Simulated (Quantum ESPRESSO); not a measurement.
# MoSe2: band edges against volume

How do the gap and the masses of MoSe2 follow its volume? The cell was relaxed beforehand at this level; its volume lies 0.3 % over that of the starting entry.

Main program and level: Quantum ESPRESSO 7.5; DFT PBEsol, scalar-relativistic, plane waves, GBRV ultrasoft pseudopotentials.

The database entry behind the starting cell has ideal inner coordinates that were not refined, so it need not match the best structure at ambient conditions.

## Step 1: Set-up

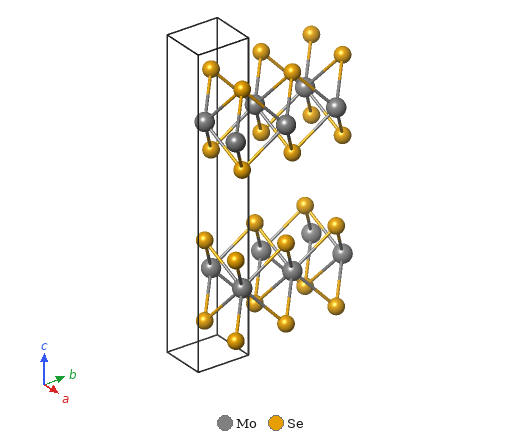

Start, viewed slightly off an axis; molybdenum grey, selenium orange. 2×3×1 cells are drawn.

## Step 2: Ground state

The ground state of the cell from which the strained cells are made.

Contents of scf.in:

```
 &control
    calculation='scf',
    prefix='x',
    outdir='./tmp',
    pseudo_dir='./pseudo',
    tprnfor=.true.,
    tstress=.true.,
 /
 &system
    ibrav=0,
    nat=6,
    ntyp=2,
    ecutwfc=40.0,
    ecutrho=240.0,
    occupations='fixed',
    nbnd=28,
 /
 &electrons
    conv_thr=1.0d-12,
    mixing_beta=0.7,
    electron_maxstep=100,
 /
ATOMIC_SPECIES
 Mo     95.9500  Mo.upf
 Se     78.9710  Se.upf
CELL_PARAMETERS angstrom
     3.267337551    0.000000000    0.000000000
    -1.633668776    2.829597322    0.000000000
     0.000000000    0.000000000   13.106183519
ATOMIC_POSITIONS crystal
 Mo     0.333333333   0.666666667   0.250000000
 Mo     0.666666667   0.333333333   0.750000000
 Se     0.333333333   0.666666667   0.622993862
 Se     0.666666667   0.333333333   0.122993861
 Se     0.333333333   0.666666667   0.877006138
 Se     0.666666667   0.333333333   0.377006138
K_POINTS automatic
 9 9 2 0 0 0
```

Command:

```console
OMP_NUM_THREADS=1 mpirun -n 4 pw.x -nk 4 -in scf.in > scf.out
```

The log of the run:

```text
Program PWSCF v.7.5

     This program is part of the open-source Quantum ESPRESSO suite
     for quantum simulation of materials; please cite
         "P. Giannozzi et al., J. Phys.:Condens. Matter 21 395502 (2009);
         "P. Giannozzi et al., J. Phys.:Condens. Matter 29 465901 (2017);
         "P. Giannozzi et al., J. Chem. Phys. 152 154105 (2020);
     in publications or presentations arising from this work. More details at

     Message from routine setup:
[...]
Total force =     0.000041     Total SCF correction =     0.000001

     Computing stress (Cartesian axis) and pressure

          total   stress  (Ry/bohr**3)                   (kbar)     P=       -0.02
  -0.00000000  -0.00000000   0.00000000           -0.00       -0.00        0.00
  -0.00000000  -0.00000000   0.00000000           -0.00       -0.00        0.00
   0.00000000   0.00000000  -0.00000038            0.00        0.00       -0.06

     Writing all to output data dir ./tmp/x.save/ :
     XML data file, charge density, pseudopotentials, collected wavefunctions

   JOB DONE.
[key lines of the parts left out:]
!    total energy              =    -452.21229337 Ry
convergence has been achieved in  16 iterations
```

Elapsed: 29 s, on 4 MPI ranks of Arm Neoverse V1, shared host; peak memory 0.12 GiB; 1.9 min of CPU time.

This step gave:

| Item | Value |
| --- | --- |
| free energy | -6152.6617 eV |
| energy per atom | -1025.4436 eV |
| volume per atom | 20.19 Å³ |
| pressure | -0.002 GPa |
| gap on the ground-state mesh | 0.9848 eV |

At this level the gap is 0.98 eV on the k-mesh of the self-consistent run, which can miss the band edges.

## Step 3: Cell, V/V0 = 1

The geometry is relaxed under the constraints or the target pressure that the input names.

The unstrained member of the series.

relax.in, as its differences from scf.in of step 2:

```diff
@@ -1,3 +1,3 @@
  &control
-    calculation='scf',
+    calculation='vc-relax',
     prefix='x',
@@ -7,2 +7,5 @@
     tstress=.true.,
+    forc_conv_thr=1.5d-04,
+    etot_conv_thr=1.0d-06,
+    nstep=40,
  /
@@ -14,9 +17,16 @@
     ecutrho=240.0,
-    occupations='fixed',
-    nbnd=28,
+    occupations='smearing',
+    smearing='gaussian',
+    degauss=0.001,
  /
  &electrons
-    conv_thr=1.0d-12,
+    conv_thr=1.0d-10,
     mixing_beta=0.7,
     electron_maxstep=100,
+ /
+ &ions
+ /
+ &cell
+    press_conv_thr=0.1,
+    cell_dofree='shape',
  /
```

Command:

```console
OMP_NUM_THREADS=1 mpirun -n 4 pw.x -nk 4 -in relax.in > relax.out
```

The log of the run:

```text
[banner, memory and clock lines left out]
Program PWSCF v.7.5

     Message from routine setup:
     using ibrav=0 with symmetry is DISCOURAGED, use correct ibrav instead

     G-vector sticks info

     bravais-lattice index     =            0
     lattice parameter (alat)  =       6.1744  a.u.
     unit-cell volume          =     817.6953 (a.u.)^3
     number of atoms/cell      =            6
     number of atomic types    =            2
[...]
SCF correction compared to forces is large: reduce conv_thr to get better values

     Computing stress (Cartesian axis) and pressure

          total   stress  (Ry/bohr**3)                   (kbar)     P=       -0.02
   0.00000000   0.00000000   0.00000000            0.00        0.00        0.00
   0.00000000   0.00000000   0.00000000            0.00        0.00        0.00
   0.00000000   0.00000000  -0.00000036            0.00        0.00       -0.05

     XML data file, charge density, pseudopotentials, collected wavefunctions
[key lines of the parts left out:]
!    total energy              =    -452.21229341 Ry
the Fermi energy is    10.7380 ev
convergence has been achieved in  10 iterations
```

Elapsed: 47 s, on 4 MPI ranks; peak memory 0.14 GiB.

Little changed from the start: no atom moved by 0.005 Å and no cell edge by 0.1 %.

The pressure is 0.00 GPa.

## Step 4: Band edges, V/V0 = 1

The curvature is taken from levels at small steps around each extremum, in 13 directions and at two step lengths.

Contents of bands.in:

```
 &control
  verbosity = 'high'
    calculation='bands',
    prefix='x',
    outdir='./tmp',
    pseudo_dir='./pseudo',
 /
 &system
  nbnd = 38
    ibrav=0,
    nat=6,
    ntyp=2,
    ecutwfc=40.0,
    ecutrho=240.0,
    occupations='smearing',
    smearing='gaussian',
    degauss=0.001,
 /
 &electrons
  diago_full_acc = .true.
  diago_thr_init = 1.0d-9
    conv_thr=1.0d-10,
    mixing_beta=0.7,
    electron_maxstep=100,
 /
  ATOMIC_SPECIES
 Mo     95.9500  Mo.upf
 Se     78.9710  Se.upf
CELL_PARAMETERS angstrom
     3.267337551    0.000000000    0.000000000
    -1.633668776    2.829597322    0.000000000
     0.000000000    0.000000000   13.106183519
ATOMIC_POSITIONS crystal
 Mo     0.333333333   0.666666667   0.250000000
 Mo     0.666666667   0.333333333   0.750000000
 Se     0.333333333   0.666666667   0.622993862
 Se     0.666666667   0.333333333   0.122993861
 Se     0.333333333   0.666666667   0.877006138
 Se     0.666666667   0.333333333   0.377006138
K_POINTS crystal
 159
   0.183737531  0.183737531  0.000000000 1
   0.204538048  0.173337273  0.000000000 1
   0.183737531  0.201751307  0.000000000 1
   0.183737531  0.183737531  0.083436556 1
   0.198445718  0.189121101  0.000000000 1
   0.198445718  0.163645775  0.000000000 1
   0.198445718  0.176383438  0.058998554 1
   0.198445718  0.176383438 -0.058998554 1
      [... 151 more points cut here ...]
```

Command:

```console
OMP_NUM_THREADS=1 mpirun -n 4 pw.x -nk 4 -in bands.in > bands.out
```

The log of the run:

```text
[banner, memory and clock lines left out]
Program PWSCF v.7.5

     Atomic positions and unit cell read from directory:
     ./tmp/x.save/

     Message from routine setup:
     using ibrav=0 with symmetry is DISCOURAGED, use correct ibrav instead

     G-vector sticks info

     bravais-lattice index     =            0
     lattice parameter (alat)  =       6.1744  a.u.
     unit-cell volume          =     817.6953 (a.u.)^3
     number of atoms/cell      =            6
     number of atomic types    =            2
     number of electrons       =        52.00
[...]
k = 0.1837 0.3390 0.0000 (  3500 PWs)   bands (ev):

[...]
13.8451  14.6411  17.5846  18.0313  18.3549  19.0733

          k = 0.1837 0.3182 0.0208 (  3502 PWs)   bands (ev):

[...]
13.8597  14.5683  17.7856  18.0606  18.5233  19.1548

     [... levels at further points cut ...]
          k = 0.3574 0.5533-0.0240 (  3481 PWs)   bands (ev):

[...]
5.9618   6.1099   6.6120   6.6421   6.8452   6.9693   7.9479   8.0849
     9.9469  10.1280  11.6701  11.6996  12.1565  13.0831  13.1436  13.2125
    14.4493  14.6882  15.9887  16.9406  17.0454  17.8029

     XML data file, pseudopotentials, collected wavefunctions
```

It took 2.2 min on 4 MPI ranks; peak memory 0.09 GiB.

Principal masses from central differences at 0.008 and 0.03 1/Å; none where several bands meet, where no mass tensor could be fitted or where the gap at the point is too small for a parabola; 0.04 and 0.08 1/Å away from Γ, extrapolated to zero step, since the plane-wave count jumps with k. Band extrema:

```
      band     point      k1      k2  k3  valleys in the zone  degeneracy  E - E_VBM (eV)  direct gap there (eV)  m1 (m_e)  m2 (m_e)  m3 (m_e)  DOS mass of one valley (m_e)  conductivity mass (m_e)  non-parabolicity (1/eV)
conduction  Γ-K 0.55  0.1837  0.1837   0                    6           1          0.8744                  1.856     0.467     0.486     0.683                         0.537                     0.53                        -
   valence         Γ       0       0   0                    1           1               0                  2.639     0.958     0.958       1.2                          1.03                     1.03                        -
   valence         K  0.3333  0.3333   0                    2           1         -0.2279                    1.5     0.628     0.628       1.4                         0.821                    0.769                        -
```

The gap is 0.874 eV.

## Step 5: Cell, V/V0 = 0.98

The volume is imposed; shape and ions relax where symmetry leaves them free.

The cell differs from the one that the last finished run ended in (a 3.267 → 3.245 Å, b 3.267 → 3.245 Å, c 13.106 → 13.018 Å).

Changes to relax.in since step 3:

```diff
@@ -36,5 +36,5 @@
 CELL_PARAMETERS angstrom
-     3.267337551    0.000000000    0.000000000
-    -1.633668776    2.829597322    0.000000000
-     0.000000000    0.000000000   13.106183519
+     3.245408451    0.000000000    0.000000000
+    -1.622704226    2.810606164    0.000000000
+     0.000000000    0.000000000   13.018219905
 ATOMIC_POSITIONS crystal
```

Command:

```console
OMP_NUM_THREADS=1 mpirun -n 4 pw.x -nk 4 -in relax.in > relax.out
```

The log of the run:

```text
[banner, memory and clock lines left out]
Program PWSCF v.7.5

     Message from routine setup:
     using ibrav=0 with symmetry is DISCOURAGED, use correct ibrav instead

     G-vector sticks info

     bravais-lattice index     =            0
     lattice parameter (alat)  =       6.1329  a.u.
     unit-cell volume          =     801.3414 (a.u.)^3
     number of atoms/cell      =            6
     number of atomic types    =            2
[...]
Total force =     0.000001     Total SCF correction =     0.000000
     SCF correction compared to forces is large: reduce conv_thr to get better values

     Computing stress (Cartesian axis) and pressure

          total   stress  (Ry/bohr**3)                   (kbar)     P=        6.00
[...]
0.00000000   0.00004060  -0.00000000            0.00        5.97       -0.00
  -0.00000000  -0.00000000   0.00004110           -0.00       -0.00        6.05

     XML data file, charge density, pseudopotentials, collected wavefunctions
[key lines of the parts left out:]
!    total energy              =    -452.21192498 Ry
the Fermi energy is    11.0777 ev
convergence has been achieved in  12 iterations
```

It took 2.7 min on 4 MPI ranks; peak memory 0.14 GiB; 11 min of CPU time.

Relaxation path:

```
step  energy less that of the first step (eV)  largest force (eV/Å)  volume (Å³)
   1                                   0.0000                0.3262       118.75
   2                                  -0.0071                0.1970       118.75
   3                                  -0.0113                0.0759       118.75
   4                                  -0.0135                0.0116       118.75
   5                                  -0.0150                0.0453       118.75
   6                                  -0.0161                0.0422       118.75
   7                                  -0.0165                0.0142       118.75
   8                                  -0.0165                0.0028       118.75
   9                                  -0.0165                0.0000       118.75
  10                                  -0.0166                0.0000       118.75
```

```
conventional cell, symmetrised  before   after  change
                         a (Å)   3.245   3.261  +0.5 %
                         b (Å)   3.245   3.261  +0.5 %
                         c (Å)  13.018  12.896  -0.9 %
              volume (Å³/atom)   19.79   19.79  +0.0 %
```

The atoms that moved most (Å, as changes of fractional coordinates times the final cell):

```
atom     dx     dy      dz  length
 Se3  0.000  0.000  -0.028   0.028
 Se5  0.000  0.000   0.028   0.028
 Se6  0.000  0.000   0.028   0.028
 Se4  0.000  0.000  -0.028   0.028
```

The relaxed structure:

```cif
data_structure
_symmetry_space_group_name_H-M 'P 1'
_symmetry_Int_Tables_number 1
_cell_length_a 3.2608
_cell_length_b 3.2608
_cell_length_c 12.8956
_cell_angle_alpha 90.000
_cell_angle_beta 90.000
_cell_angle_gamma 120.000
_cell_volume 118.75
loop_
_atom_site_label
_atom_site_type_symbol
_atom_site_fract_x
_atom_site_fract_y
_atom_site_fract_z
_atom_site_occupancy
Mo1 Mo 0.33333 0.66667 0.25000 1
Mo2 Mo 0.66667 0.33333 0.75000 1
Se3 Se 0.33333 0.66667 0.62084 1
Se4 Se 0.66667 0.33333 0.12084 1
Se5 Se 0.33333 0.66667 0.87916 1
Se6 Se 0.66667 0.33333 0.37916 1
```

The pressure is 0.60 GPa.

The cell grew by 0.0 % in volume. From the first step to the last the energy fell by 0.017 eV, and the largest move was 0.028 Å (Se3 and 3 other atoms alike).

## Step 6: Band edges, V/V0 = 0.98

Contents of bands.in:

```
 &control
  verbosity = 'high'
    calculation='bands',
    prefix='x',
    outdir='./tmp',
    pseudo_dir='./pseudo',
 /
 &system
  nbnd = 38
    ibrav=0,
    nat=6,
    ntyp=2,
    ecutwfc=40.0,
    ecutrho=240.0,
    occupations='smearing',
    smearing='gaussian',
    degauss=0.001,
 /
 &electrons
  diago_full_acc = .true.
  diago_thr_init = 1.0d-9
    conv_thr=1.0d-10,
    mixing_beta=0.7,
    electron_maxstep=100,
 /
  ATOMIC_SPECIES
 Mo     95.9500  Mo.upf
 Se     78.9710  Se.upf
CELL_PARAMETERS angstrom
     3.260803861    0.000000000    0.000000000
    -1.630401931    2.823938980    0.000000000
     0.000000000    0.000000000   12.895582844
ATOMIC_POSITIONS crystal
 Mo     0.333333333   0.666666667   0.250000000
 Mo     0.666666667   0.333333333   0.750000000
 Se     0.333333333   0.666666667   0.620840015
 Se     0.666666667   0.333333333   0.120840014
 Se     0.333333333   0.666666667   0.879159985
 Se     0.666666667   0.333333333   0.379159985
K_POINTS crystal
 159
  -0.368698912  0.184349456  0.000000000 1
  -0.347939990  0.173969995  0.000000000 1
  -0.368698912  0.202327210  0.000000000 1
  -0.368698912  0.184349456  0.082095830 1
  -0.354020138  0.189722261  0.000000000 1
  -0.354020138  0.164297877  0.000000000 1
  -0.354020138  0.177010069  0.058050518 1
  -0.354020138  0.177010069 -0.058050518 1
      [... 151 more points cut here ...]
```

Command:

```console
OMP_NUM_THREADS=1 mpirun -n 4 pw.x -nk 4 -in bands.in > bands.out
```

The log of the run:

```text
[banner, memory and clock lines left out]
Program PWSCF v.7.5

     Atomic positions and unit cell read from directory:
     ./tmp/x.save/
     Atomic positions from file used, from input discarded

     Message from routine setup:
     using ibrav=0 with symmetry is DISCOURAGED, use correct ibrav instead

     G-vector sticks info

     bravais-lattice index     =            0
     lattice parameter (alat)  =       6.1329  a.u.
     unit-cell volume          =     801.3414 (a.u.)^3
     number of atoms/cell      =            6
     number of atomic types    =            2
[...]
k =-0.3670 0.0207-0.0000 (  3433 PWs)   bands (ev):

[...]
14.1435  14.9699  17.9986  18.4499  18.9302  19.3422

          k =-0.3670-0.0000 0.0207 (  3428 PWs)   bands (ev):

[...]
14.1583  14.9593  18.0542  18.4253  18.9774  19.4681

     [... levels at further points cut ...]
          k = 0.3556 0.5508-0.0239 (  3429 PWs)   bands (ev):

[...]
6.2321   6.4187   6.8912   6.9415   7.1293   7.2409   8.2809   8.4331
    10.2458  10.4595  12.0053  12.0397  12.3976  13.4446  13.4686  13.5368
    14.7806  15.0373  16.2830  17.3234  17.4278  18.2222

     XML data file, pseudopotentials, collected wavefunctions
```

The job ended after 2.1 min (4 MPI ranks; peak memory 0.11 GiB).

Principal masses from central differences at 0.008 and 0.03 1/Å; none where several bands meet, where no mass tensor could be fitted or where the gap at the point is too small for a parabola; 0.04 and 0.08 1/Å away from Γ, extrapolated to zero step, since the plane-wave count jumps with k. Band extrema:

```
      band     point       k1      k2  k3  valleys in the zone  degeneracy  E - E_VBM (eV)  direct gap there (eV)  m1 (m_e)  m2 (m_e)  m3 (m_e)  DOS mass of one valley (m_e)  conductivity mass (m_e)  non-parabolicity (1/eV)
conduction  Γ-K 0.55  -0.3687  0.1843   0                    6           1          0.7866                  1.814     0.453     0.461     0.657                         0.516                    0.509                        -
   valence         Γ        0       0   0                    1           1               0                   2.59     0.856     0.856      1.33                         0.992                    0.972                        -
   valence         K   0.3333  0.3333   0                    2           1          -0.268                  1.505      0.63      0.63      1.17                         0.774                    0.744                        -
```

The gap is 0.787 eV, -88 meV against the first member of the series.

## Step 7: Cell, V/V0 = 1.02

The cell differs from the one that the last finished run ended in (a 3.261 → 3.289 Å, b 3.261 → 3.289 Å, c 12.896 → 13.193 Å).

Changes to relax.in since step 5:

```diff
@@ -36,5 +36,5 @@
 CELL_PARAMETERS angstrom
-     3.245408451    0.000000000    0.000000000
-    -1.622704226    2.810606164    0.000000000
-     0.000000000    0.000000000   13.018219905
+     3.288976179    0.000000000    0.000000000
+    -1.644488090    2.848336923    0.000000000
+     0.000000000    0.000000000   13.192981966
 ATOMIC_POSITIONS crystal
```

Command:

```console
OMP_NUM_THREADS=1 mpirun -n 4 pw.x -nk 4 -in relax.in > relax.out
```

The log of the run:

```text
[banner, memory and clock lines left out]
Program PWSCF v.7.5

     Message from routine setup:
     using ibrav=0 with symmetry is DISCOURAGED, use correct ibrav instead

     G-vector sticks info

     bravais-lattice index     =            0
     lattice parameter (alat)  =       6.2153  a.u.
     unit-cell volume          =     834.0492 (a.u.)^3
     number of atoms/cell      =            6
     number of atomic types    =            2
[...]
Total force =     0.000005     Total SCF correction =     0.000001
     SCF correction compared to forces is large: reduce conv_thr to get better values

     Computing stress (Cartesian axis) and pressure

          total   stress  (Ry/bohr**3)                   (kbar)     P=       -4.02
[...]
-0.00000000  -0.00002716  -0.00000000           -0.00       -4.00       -0.00
  -0.00000000  -0.00000000  -0.00002763           -0.00       -0.00       -4.06

     XML data file, charge density, pseudopotentials, collected wavefunctions
[key lines of the parts left out:]
!    total energy              =    -452.21210995 Ry
the Fermi energy is    10.4177 ev
convergence has been achieved in  12 iterations
```

Elapsed: 3 min, on 4 MPI ranks; peak memory 0.14 GiB; 12 min of CPU time.

The steps of the relaxation:

```
step  energy less that of the first step (eV)  largest force (eV/Å)  volume (Å³)
   1                                   0.0000                0.3001       123.59
   2                                  -0.0061                0.1919       123.59
   3                                  -0.0108                0.0468       123.59
   4                                  -0.0124                0.0120       123.59
   5                                  -0.0136                0.0330       123.59
   6                                  -0.0149                0.0379       123.59
   7                                  -0.0159                0.0186       123.59
   8                                  -0.0159                0.0062       123.59
   9                                  -0.0159                0.0001       123.59
  10                                  -0.0159                0.0001       123.59
```

```
conventional cell, symmetrised  before   after  change
                         a (Å)   3.289   3.272  -0.5 %
                         b (Å)   3.289   3.272  -0.5 %
                         c (Å)  13.193  13.331  +1.0 %
              volume (Å³/atom)   20.60   20.60  +0.0 %
```

The atoms that moved most (Å, as changes of fractional coordinates times the final cell):

```
atom     dx     dy      dz  length
 Se4  0.000  0.000   0.029   0.029
 Se3  0.000  0.000   0.029   0.029
 Se6  0.000  0.000  -0.029   0.029
 Se5  0.000  0.000  -0.029   0.029
```

Final coordinates:

```cif
data_structure
_symmetry_space_group_name_H-M 'P 1'
_symmetry_Int_Tables_number 1
_cell_length_a 3.2719
_cell_length_b 3.2719
_cell_length_c 13.3311
_cell_angle_alpha 90.000
_cell_angle_beta 90.000
_cell_angle_gamma 120.000
_cell_volume 123.59
loop_
_atom_site_label
_atom_site_type_symbol
_atom_site_fract_x
_atom_site_fract_y
_atom_site_fract_z
_atom_site_occupancy
Mo1 Mo 0.33333 0.66667 0.25000 1
Mo2 Mo 0.66667 0.33333 0.75000 1
Se3 Se 0.33333 0.66667 0.62520 1
Se4 Se 0.66667 0.33333 0.12520 1
Se5 Se 0.33333 0.66667 0.87480 1
Se6 Se 0.66667 0.33333 0.37480 1
```

The pressure is -0.40 GPa.

The cell grew by 0.0 % in volume. First to last step the energy falls by 0.016 eV; the largest move, 0.029 Å, is that of Se4 and 3 other atoms alike.

(Part 1 of 4 ends here.)

[Launcher and loader lines and one remark on files are left out of these logs.]

[Logs are printed without paths, hosts, clocks, repeated set-up lines and the standing remarks that a program may print on its own settings, such as how far it seeks lower states.]

[Hosts, paths, dates, database ids (printed as entryN), source tags and the programs' standing remarks are cut or masked in the printed files.]
